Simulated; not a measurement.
# Where V_O (site 1) puts its levels in the gap of B2O3 (Cmc2_1)

Aim: at which Fermi levels does V_O (site 1) in B2O3 (Cmc2_1) change its charge? The model is a cell of 40 host atoms with 1 O taken out.

Program: an electronic-structure code. Level of theory: place-levels on HSE06 runs: charge-transition levels and formation energies with image-charge correction and potential alignment at the atomic sites. Results are calculated unless marked as measured.

### Step 1. Starting point

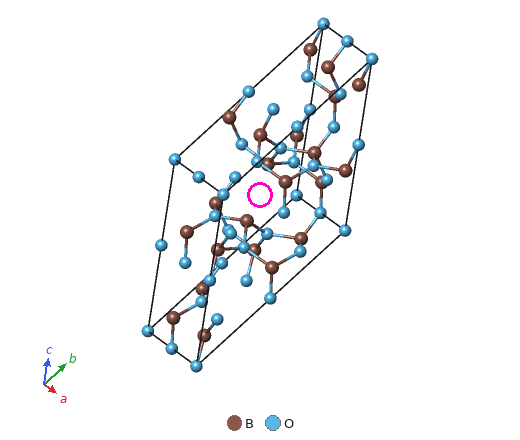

The cell as given, slightly off an axis (boron brown, oxygen blue). A ring marks the centre wherever it is empty. Bonds to atoms that aren't drawn are left out. Some periodic images of atoms are drawn too.

The cell holds 39 atoms: 16 B and 23 O. Its edges and angles: a = 6.203 Å, b = 8.851 Å, c = 9.090 Å, α = 40.4°, β = 67.7°, γ = 71.9°. It derives from B2O3 (space group Cmc2_1). Nearest the centre at fractional (0.622, 0.378, 0.622): B8 at 1.38 Å, B10 at 1.38 Å, O30 at 2.37 Å, O35 at 2.37 Å, O34 at 2.41 Å, O28 at 2.41 Å, O25 at 2.44 Å, O37 at 2.44 Å.

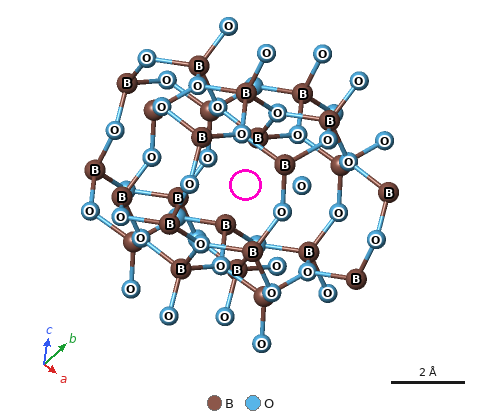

The atoms within 5 Å of the centre. A ring marks the centre wherever it is empty. Bonds to atoms that aren't drawn are left out.

Screening for the image-charge correction: ε∞ = (3.12, 2.97, 3.02), ε0 = (6.32, 6.24, 6.26), from a response run on this crystal (DFPT, PBEsol) at that run's own cell.

The cell's shortest repeat is 6.2 Å.

### Step 2. What was run first

Levels follow from differences of total energies between charge states.

The cell holds 1 electron fewer than the neutral one, with a uniform background that keeps it neutral on the whole. The electron count is odd, so at least one spin is unpaired; this run locks the moment at 1 μB.

One state's input; the others differ in charge, spin, start and seed, and in occupations where the table says so.

qp1_M1.ideal/input.yaml reads:

```yaml
crystal:
  lattice:
    - [0.0, -4.62425029, -4.13440522]
    - [7.82613652, 0.0, -4.13440522]
    - [7.82613652, -4.62425029, 0.0]
  atoms:
    - { symbol: B, position: [0.05418, 0.378129, 0.287008] }
    - { symbol: B, position: [0.05418, 0.378129, 0.787008] }
    - { symbol: B, position: [0.55418, 0.878129, 0.287008] }
    - { symbol: B, position: [0.55418, 0.878129, 0.787008] }
    - { symbol: B, position: [0.128129, 0.80418, 0.030683] }
    - { symbol: B, position: [0.128129, 0.80418, 0.530683] }
    - { symbol: B, position: [0.628129, 0.30418, 0.030683] }
    - { symbol: B, position: [0.628129, 0.30418, 0.530683] }
    - { symbol: B, position: [0.462992, 0.469317, 0.19582] }
    - { symbol: B, position: [0.462992, 0.469317, 0.69582] }
    - { symbol: B, position: [0.962992, 0.969317, 0.19582] }
    - { symbol: B, position: [0.962992, 0.969317, 0.69582] }
    - { symbol: B, position: [0.219317, 0.212992, 0.121871] }
    - { symbol: B, position: [0.219317, 0.212992, 0.621871] }
    - { symbol: B, position: [0.719317, 0.712992, 0.121871] }
    - { symbol: B, position: [0.719317, 0.712992, 0.621871] }
    - { symbol: O, position: [0.127588, 0.372402, 0.127598] }
    - { symbol: O, position: [0.127588, 0.372402, 0.627598] }
    - { symbol: O, position: [0.627588, 0.872402, 0.127598] }
    - { symbol: O, position: [0.627588, 0.872402, 0.627598] }
    - { symbol: O, position: [0.122402, 0.877588, 0.122412] }
    - { symbol: O, position: [0.122402, 0.877588, 0.622412] }
    - { symbol: O, position: [0.622402, 0.377588, 0.122412] }
    - { symbol: O, position: [0.622402, 0.377588, 0.622412] }
    - { symbol: O, position: [0.460547, 0.120849, 0.169746] }
    - { symbol: O, position: [0.460547, 0.120849, 0.669746] }
    - { symbol: O, position: [0.960547, 0.620849, 0.169746] }
    - { symbol: O, position: [0.960547, 0.620849, 0.669746] }
    - { symbol: O, position: [0.370849, 0.710547, 0.498859] }
    - { symbol: O, position: [0.370849, 0.710547, 0.998859] }
    - { symbol: O, position: [0.870849, 0.210547, 0.498859] }
    - { symbol: O, position: [0.870849, 0.210547, 0.998859] }
    - { symbol: O, position: [0.080254, 0.001141, 0.289453] }
    - { symbol: O, position: [0.080254, 0.001141, 0.789453] }
    - { symbol: O, position: [0.580254, 0.501141, 0.289453] }
    - { symbol: O, position: [0.580254, 0.501141, 0.789453] }
    - { symbol: O, position: [0.251141, 0.330254, 0.379151] }
    - { symbol: O, position: [0.251141, 0.330254, 0.879151] }
    - { symbol: O, position: [0.751141, 0.830254, 0.379151] }
    - { symbol: O, position: [0.751141, 0.830254, 0.879151] }
  supercell: [1, 1, 1]
  defects: [{ vacancy: 23 }]
total_charge: 1
basis:
  ecutwfc: 420
  xc_grid: 2
hamiltonian:
  xc: pbesol
kpoints:
  mp_grid: { grid: [1, 1, 1] }
magnetization:
  spin_polarized: true
  initial_magnetization: 1
  spin_locking: { lock_magnetization: hard }
scf:
  occupations: { method: fermi_dirac, width: 0.01 }
  max_iter: 80
output:
  forces: true
  charged_corrections:
    epsilon: [3.12, 2.97, 3.02]
    static_epsilon: [6.32, 6.24, 6.26]
    defect_position: [0.622402, 0.377588, 0.622412]
  eigenvalues: true
checkpoint:
  write: "../qp1_M1.ideal.run"
  compress: false
  write_wavefunctions: false
  write_every: 100000
```

The run is started by

```bash
$ dft run input.yaml --threads 4 --pin off --max-ram 9420MiB --backend cpu --events-out ev --progress --plain --runs-dir out
```

Exact exchange opens the gap and lessens the self-interaction that spreads bound carriers; this run is a single point, since a relaxation would cost many times more.

The run of this state that the levels use, under HSE06:

qp1_M1.hyb/input.yaml reads:

```yaml
crystal:
  checkpoint: "../qp1_M1.relax.run"
  host: checkpoint
total_charge: 1
basis:
  ecutwfc: 420
  xc_grid: 2
hamiltonian:
  xc: hse06
kpoints:
  mp_grid: { grid: [1, 1, 1] }
magnetization:
  spin_polarized: true
  initial_magnetization: 1
  spin_locking: { lock_magnetization: hard }
scf:
  occupations: { method: fixed }
  max_iter: 80
output:
  forces: true
  charged_corrections:
    epsilon: [3.12, 2.97, 3.02]
    static_epsilon: [6.32, 6.24, 6.26]
    defect_position: [0.622402, 0.377588, 0.622412]
  eigenvalues: true
  eigenstates: { localisation: true }
  populations: true
  efg: {}
  write_density: true
  write_potential: true
  volumetric_format: npy
checkpoint:
  read: "../qp1_M1.relax.run"
  write: "../qp1_M1.hyb.run"
  compress: false
  write_wavefunctions: false
  write_every: 100000
```

First single points under PBEsol at the zone centre alone; times on 4 threads of Arm Neoverse V1, shared host:

```
charge  moment (μB)  occupations    outcome   time
     0            0  fermi-dirac  converged  1.4 s
    +1            1  fermi-dirac  converged  3.6 s
    +2            0  fermi-dirac  converged  1.7 s
```

Relaxations under PBEsol at the zone centre alone; times on 4 threads of Arm Neoverse V1, shared host:

```csv
charge,moment (μB),occupations,outcome,steps,largest displacement against the far atoms (Å),time
0,0,fixed,converged,5,0.23,5.4 s
+1,1,fixed,converged,6,0.18,12 s
+2,0,fixed,converged,7,0.56,7.9 s
```

Single points under HSE06 at the zone centre alone; times on 4 threads of Arm Neoverse V1, shared host:

| charge | moment (μB) | occupations | outcome | time |
| --- | --- | --- | --- | --- |
| 0 | 0 | fixed | converged | 15 s |
| +1 | 1 | fixed | converged | 43 s |
| +2 | 0 | fixed | converged | 15 s |

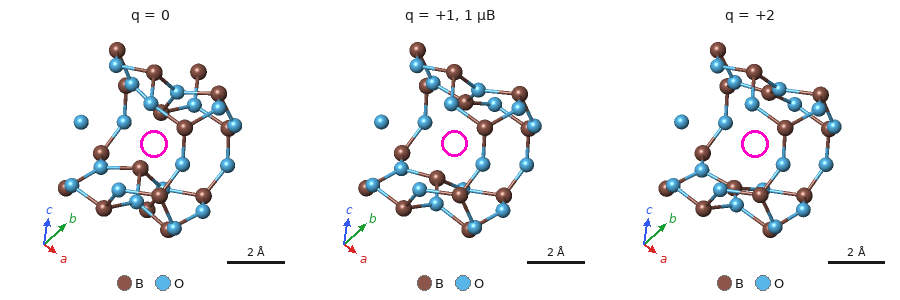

The structures near the centre after relaxation with PBEsol, by charge. A ring marks the centre wherever it is empty. Bonds to atoms that aren't drawn are left out.

Distances (Å) from the ideal centre to the nearest atoms after relaxation with PBEsol:

```csv
charge,moment (μB),1.,2.,3.,4.,5.,6.
0,0,B 1.18,B 1.19,O 2.19,O 2.20,O 2.37,O 2.38
+1,1,B 1.56,B 1.56,O 2.28,O 2.29,O 2.40,O 2.40
+2,0,B 1.94,B 1.94,O 2.33,O 2.33,O 2.40,O 2.40
```

### Step 3. place-levels, PBEsol, the zone centre alone

levels.relax.yaml reads:

```yaml
host:
  run: host.relax.run
states: [q0.relax.run, qp1_M1.relax.run, qp2.relax.run]
chemical_potentials:
  O:
    energy: -558.282649
    dataset: "<sha256 of the dataset>"
```

The run is started by

```bash
$ dft place-levels levels.relax.yaml -- --threads 4 --pin off --max-ram 9420MiB
```

Numbers of over 12 decimals in the logs are rounded to 6 here.

Log:

```text
(+2/+1) 2.891 eV above the valence edge, 5.514 eV under the conduction edge; not on the lower envelope
(+1/0) 1.844 eV above the valence edge, 6.561 eV under the conduction edge; not on the lower envelope
(+2/0) 2.368 eV above the valence edge, 6.037 eV under the conduction edge: charges between them are lowest nowhere
formation energy of charge +2: +1.271 eV with the Fermi level at the valence edge
formation energy of charge +1: +4.163 eV with the Fermi level at the valence edge
formation energy of charge 0: +6.007 eV with the Fermi level at the valence edge
  edges by pbesol, gap 8.405 eV; the host is sampled to repeats of 6.20 Å
[... the lines on each state left out ...]
```

It took 0.1 s on 4 threads of Arm Neoverse V1, shared host.

Under PBEsol the gap is 8.41 eV, (+2/+1) 2.89, (+1/0) 1.84 eV; the steps are inverted, so the lowest state changes at (+2/0) 2.37 eV.

### Step 4. place-levels, PBEsol, one point at (¼, ¼, ¼)

The energy is taken again at one point at (¼, ¼, ¼), on the same structure.

qp1_M1.quarter/input.yaml, as its differences from qp1_M1.hyb/input.yaml of step 2:

```diff
@@ -8,5 +8,5 @@
 hamiltonian:
-  xc: hse06
+  xc: pbesol
 kpoints:
-  mp_grid: { grid: [1, 1, 1] }
+  mp_grid: { grid: [1, 1, 1], shift: [0.25, 0.25, 0.25] }
 magnetization:
@@ -33,3 +33,3 @@
   read: "../qp1_M1.relax.run"
-  write: "../qp1_M1.hyb.run"
+  write: "../qp1_M1.quarter.run"
   compress: false
```

It took 9.2 s on 4 threads; peak memory 0.77 GiB; 35 s of CPU time.

levels.quarter.yaml reads:

```yaml
host:
  run: host.quarter.run
states: [q0.quarter.run, qp1_M1.quarter.run, qp2.quarter.run]
geometry_from:
  q0.quarter.run: q0.relax.run
  qp1_M1.quarter.run: qp1_M1.relax.run
  qp2.quarter.run: qp2.relax.run
  host.quarter.run: host.relax.run
chemical_potentials:
  O:
    energy: -558.282649
    dataset: "<sha256 of the dataset>"
```

The run is started by

```bash
$ dft place-levels levels.quarter.yaml -- --threads 4 --pin off --max-ram 9420MiB
```

Log:

```text
[...]
formation energy of charge +2: +1.318 eV with the Fermi level at the valence edge
formation energy of charge +1: +4.262 eV with the Fermi level at the valence edge
formation energy of charge 0: +6.160 eV with the Fermi level at the valence edge
  edges by pbesol, gap 8.413 eV; the host is sampled to repeats of 6.20 Å
[... the lines on each state left out ...]
```

Elapsed: 0.18 s, on 4 threads.

Under PBEsol the gap is 8.41 eV, (+2/+1) 2.94, (+1/0) 1.90 eV; the steps are inverted, so the lowest state changes at (+2/0) 2.42 eV; the stage before (PBEsol, at other k-points) gave a gap of 8.41 eV and levels within 0.05 eV of these.

### Step 5. A changed set-up

The levels are placed again with one choice changed, to see how much they rest on it.

levels.quarter.try.yaml is levels.quarter.yaml with these lines changed:

```diff
+epsilon: 1.0001
+static_epsilon: 1.0001
```

The run is started by

```bash
$ dft place-levels levels.quarter.try.yaml -- --threads 4 --pin off --max-ram 9420MiB
```

Log:

```text
(+2/+1) 1.695 eV beneath the valence edge (-2.110 eV without the band-filling correction), in the valence band
(+1/0) 0.206 eV above the valence edge, 8.207 eV under the conduction edge
formation energy of charge +2: +7.649 eV with the Fermi level at the valence edge
formation energy of charge +1: +5.954 eV with the Fermi level at the valence edge
formation energy of charge 0: +6.160 eV with the Fermi level at the valence edge
  edges by pbesol, gap 8.413 eV; the host is sampled to repeats of 6.20 Å
[... the lines on each state left out ...]
```

Wall time 0.17 s (4 threads of Arm Neoverse V1, shared host).

The change: no screening of the image charge.

Levels in eV above the valence top; the changed ones are not the defect's:

```csv
,gap (eV),(+2/+1),(+1/0)
changed,8.41,-1.70,0.21
as set up,8.41,2.94,1.90
```

The largest shift is 4.64 eV, band-filling terms included.

### Step 6. Levels against the band edges, PBEsol, a 2×2×2 shifted mesh

The energy is taken again at a 2×2×2 shifted mesh, on the same structure.

qp1_M1.mesh/input.yaml reads:

```yaml
crystal:
  checkpoint: "../qp1_M1.relax.run"
  host: checkpoint
total_charge: 1
basis:
  ecutwfc: 420
  xc_grid: 2
hamiltonian:
  xc: pbesol
kpoints:
  mp_grid: { grid: [2, 2, 2], shift: [0.5, 0.5, 0.5] }
magnetization:
  spin_polarized: true
  initial_magnetization: 1
  spin_locking: { lock_magnetization: hard }
scf:
  occupations: { method: fixed }
  max_iter: 80
output:
  forces: true
  charged_corrections:
    epsilon: [3.12, 2.97, 3.02]
    static_epsilon: [6.32, 6.24, 6.26]
    defect_position: [0.622402, 0.377588, 0.622412]
  eigenvalues: true
checkpoint:
  read: "../qp1_M1.relax.run"
  write: "../qp1_M1.mesh.run"
  compress: false
  write_wavefunctions: false
  write_every: 100000
```

Wall time 16 s (4 threads); peak memory 1.1 GiB.

levels.mesh.yaml reads:

```yaml
host:
  run: host.mesh.run
states: [q0.mesh.run, qp1_M1.mesh.run, qp2.mesh.run]
geometry_from:
  q0.mesh.run: q0.relax.run
  qp1_M1.mesh.run: qp1_M1.relax.run
  qp2.mesh.run: qp2.relax.run
  host.mesh.run: host.relax.run
chemical_potentials:
  O:
    energy: -558.282649
    dataset: "<sha256 of the dataset>"
```

The run is started by

```bash
$ dft place-levels levels.mesh.yaml -- --threads 4 --pin off --max-ram 9420MiB
```

Log:

```text
[...]
formation energy of charge +2: +1.325 eV with the Fermi level at the valence edge
formation energy of charge +1: +4.342 eV with the Fermi level at the valence edge
formation energy of charge 0: +6.297 eV with the Fermi level at the valence edge
  edges by pbesol, gap 8.419 eV; the host is sampled to repeats of 12.41 Å
[... the lines on each state left out ...]
```

Wall time 0.18 s (4 threads).

Under PBEsol the gap is 8.42 eV, (+2/+1) 3.02, (+1/0) 1.95 eV; the steps are inverted, so the lowest state changes at (+2/0) 2.49 eV.

### Step 7. What a wrong or other choice does

The levels are placed again with one choice changed, to see how much they rest on it.

levels.mesh.try.yaml is levels.mesh.yaml with these lines changed:

```diff
+epsilon: [3.12, 2.97, 3.02]
+static_epsilon: [3.12, 2.97, 3.02]
```

The run is started by

```bash
$ dft place-levels levels.mesh.try.yaml -- --threads 4 --pin off --max-ram 9420MiB
```

Log:

```text
[...]
formation energy of charge +2: +2.706 eV with the Fermi level at the valence edge
formation energy of charge +1: +4.687 eV with the Fermi level at the valence edge
formation energy of charge 0: +6.297 eV with the Fermi level at the valence edge
  edges by pbesol, gap 8.419 eV; the host is sampled to repeats of 12.41 Å
[... the lines on each state left out ...]
```

Elapsed: 0.17 s, on 4 threads of Arm Neoverse V1, shared host.

The change: the electronic dielectric constant for relaxed ions.

Levels in eV above the valence top; the changed ones are not the defect's:

```
           gap (eV)  (+2/+1)  (+1/0)
  changed      8.42     1.98    1.61
as set up      8.42     3.02    1.95
```

The largest shift is 1.04 eV.

### Step 8. Placing the levels, PBEsol, a 2×2×2 Γ-centred mesh

The energy is taken again at a 2×2×2 Γ-centred mesh, on the same structure.

qp1_M1.mesh0/input.yaml, as its differences from qp1_M1.mesh/input.yaml of step 6:

```diff
@@ -10,3 +10,3 @@
 kpoints:
-  mp_grid: { grid: [2, 2, 2], shift: [0.5, 0.5, 0.5] }
+  mp_grid: { grid: [2, 2, 2] }
 magnetization:
@@ -27,3 +27,3 @@
   read: "../qp1_M1.relax.run"
-  write: "../qp1_M1.mesh.run"
+  write: "../qp1_M1.mesh0.run"
   compress: false
```

Elapsed: 14 s, on 4 threads; peak memory 1.4 GiB.

levels.mesh0.yaml reads:

```yaml
host:
  run: host.mesh0.run
states: [q0.mesh0.run, qp1_M1.mesh0.run, qp2.mesh0.run]
geometry_from:
  q0.mesh0.run: q0.relax.run
  qp1_M1.mesh0.run: qp1_M1.relax.run
  qp2.mesh0.run: qp2.relax.run
  host.mesh0.run: host.relax.run
chemical_potentials:
  O:
    energy: -558.282649
    dataset: "<sha256 of the dataset>"
```

The run is started by

```bash
$ dft place-levels levels.mesh0.yaml -- --threads 4 --pin off --max-ram 9420MiB
```

Log:

```text
[...]
formation energy of charge +2: +1.325 eV with the Fermi level at the valence edge
formation energy of charge +1: +4.343 eV with the Fermi level at the valence edge
formation energy of charge 0: +6.297 eV with the Fermi level at the valence edge
  edges by pbesol, gap 8.419 eV; the host is sampled to repeats of 12.41 Å
[... the lines on each state left out ...]
```

Run time: 0.19 s. Hardware: 4 threads.

Under PBEsol the gap is 8.42 eV, (+2/+1) 3.02, (+1/0) 1.95 eV; the steps are inverted, so the lowest state changes at (+2/0) 2.49 eV.

### Step 9. Another choice

A choice is tested by changing it alone.

levels.mesh0.try.yaml is levels.mesh0.yaml with these lines changed:

```diff
+epsilon: 500.0
+static_epsilon: 500.0
```

The run is started by

```bash
$ dft place-levels levels.mesh0.try.yaml -- --threads 4 --pin off --max-ram 9420MiB
```

Log:

```text
[...]
formation energy of charge +2: +0.059 eV with the Fermi level at the valence edge
formation energy of charge +1: +4.026 eV with the Fermi level at the valence edge
formation energy of charge 0: +6.297 eV with the Fermi level at the valence edge
  edges by pbesol, gap 8.419 eV; the host is sampled to repeats of 12.41 Å
[... the lines on each state left out ...]
```

The job ended after 0.18 s (4 threads of Arm Neoverse V1, shared host).

The change: a very large dielectric constant, which removes the point-charge term and changes the alignment.

Levels in eV above the valence top; the changed ones are not the defect's:

```
           gap (eV)  (+2/+1)  (+1/0)
  changed      8.42     3.97    2.27
as set up      8.42     3.02    1.95
```

The largest shift is 0.95 eV.

### Step 10. Levels against the band edges, PBEsol, a 3×3×3 Γ-centred mesh

The energy is taken again at a 3×3×3 Γ-centred mesh, on the same structure.

qp1_M1.mesh3/input.yaml, as its differences from qp1_M1.mesh0/input.yaml of step 8:

```diff
@@ -10,3 +10,3 @@
 kpoints:
-  mp_grid: { grid: [2, 2, 2] }
+  mp_grid: { grid: [3, 3, 3] }
 magnetization:
@@ -27,3 +27,3 @@
   read: "../qp1_M1.relax.run"
-  write: "../qp1_M1.mesh0.run"
+  write: "../qp1_M1.mesh3.run"
   compress: false
```

Run time: 52 s. Hardware: 4 threads; peak memory 1.6 GiB; 3.3 min of CPU time.

levels.mesh3.yaml reads:

```yaml
host:
  run: host.mesh3.run
states: [q0.mesh3.run, qp1_M1.mesh3.run, qp2.mesh3.run]
geometry_from:
  q0.mesh3.run: q0.relax.run
  qp1_M1.mesh3.run: qp1_M1.relax.run
  qp2.mesh3.run: qp2.relax.run
  host.mesh3.run: host.relax.run
chemical_potentials:
  O:
    energy: -558.282649
    dataset: "<sha256 of the dataset>"
```

The run is started by

```bash
$ dft place-levels levels.mesh3.yaml -- --threads 4 --pin off --max-ram 9420MiB
```

Log:

```text
[...]
formation energy of charge +2: +1.325 eV with the Fermi level at the valence edge
formation energy of charge +1: +4.342 eV with the Fermi level at the valence edge
formation energy of charge 0: +6.296 eV with the Fermi level at the valence edge
  edges by pbesol, gap 8.419 eV; the host is sampled to repeats of 18.61 Å
[... the lines on each state left out ...]
```

Elapsed: 0.2 s, on 4 threads.

Under PBEsol the gap is 8.42 eV, (+2/+1) 3.02, (+1/0) 1.95 eV; the steps are inverted, so the lowest state changes at (+2/0) 2.49 eV.

(Continued in part 2 of 2.)

[Logs are printed without paths, hosts, clocks, repeated set-up lines and the standing remarks that a program may print on its own settings, such as how far it seeks lower states.]

[Hosts, paths, dates, database ids (printed as entryN), source tags and the programs' standing remarks are cut or masked in the printed files.]

[Where a table of states has a column of steps, it counts the stored structures, which are thinned; the runs took as many ionic steps or more.]

[A defect's name tells the site on which it was built; relaxed atoms can leave that site.]

[For some hosts the program warned that the k-mesh of the response run may be too coarse for force constants and the static dielectric constant; such warnings are not shown here.]
